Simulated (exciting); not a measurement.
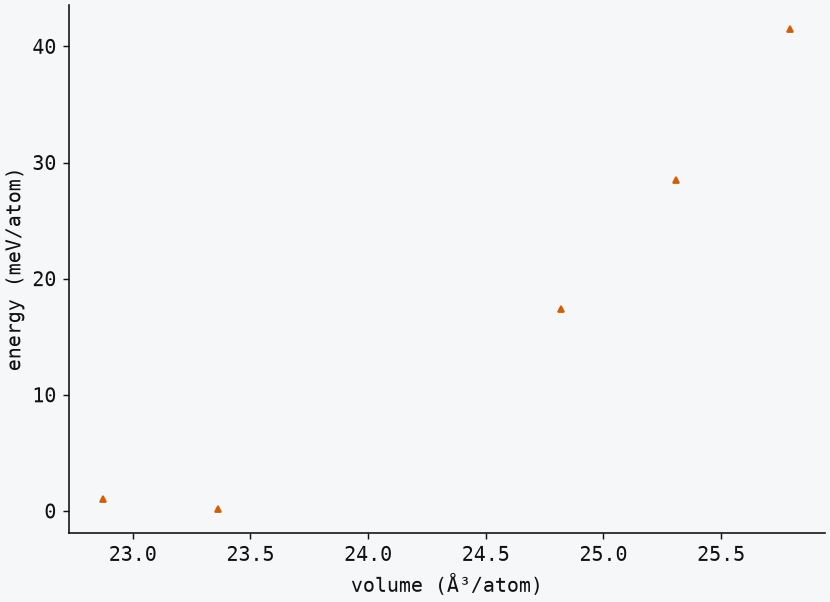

Plotted: energy against volume for GaGe, space group F-43m (No. 216).

Cell as given: a = 4.098 Å, b = 4.098 Å, c = 4.098 Å, α = 60.00°, β = 60.00°, γ = 60.00°; 2 atoms.

Calculation (exciting sodium): all-electron LAPW DFT, no spin polarisation; energies at scaled volumes of the given cell, shape and fractions fixed, counted from the fit's minimum, third-order Birch-Murnaghan fit. Level: PBEsol.

```
         setting                                        value
          k mesh                                        8×8×8
     occupations                                  Fermi–Dirac
  smearing width                                      0.05 eV
      potentials  all electron LAPW+lo, shipped species files
program settings                                     rgkmax 9
```

The points at volume 23.85 Å³/atom and 24.33 Å³/atom are left out of the plot. What values does the calculation give there?

| volume (Å³/atom) | energy (meV/atom) |
| --- | --- |
| 23.85 | 2.89 |
| 24.33 | 8.91 |

Cost: 7 of the runs behind this (PBEsol equation of state; inputs of 2 atoms) took 3.5 to 4.1 min of wall time each (median 3.8 min), on one thread of AMD EPYC 7R43 (Zen 3). Launch command: `OMP_NUM_THREADS=1 exciting_smp`. The hosts were shared with other jobs, which can slow a run.
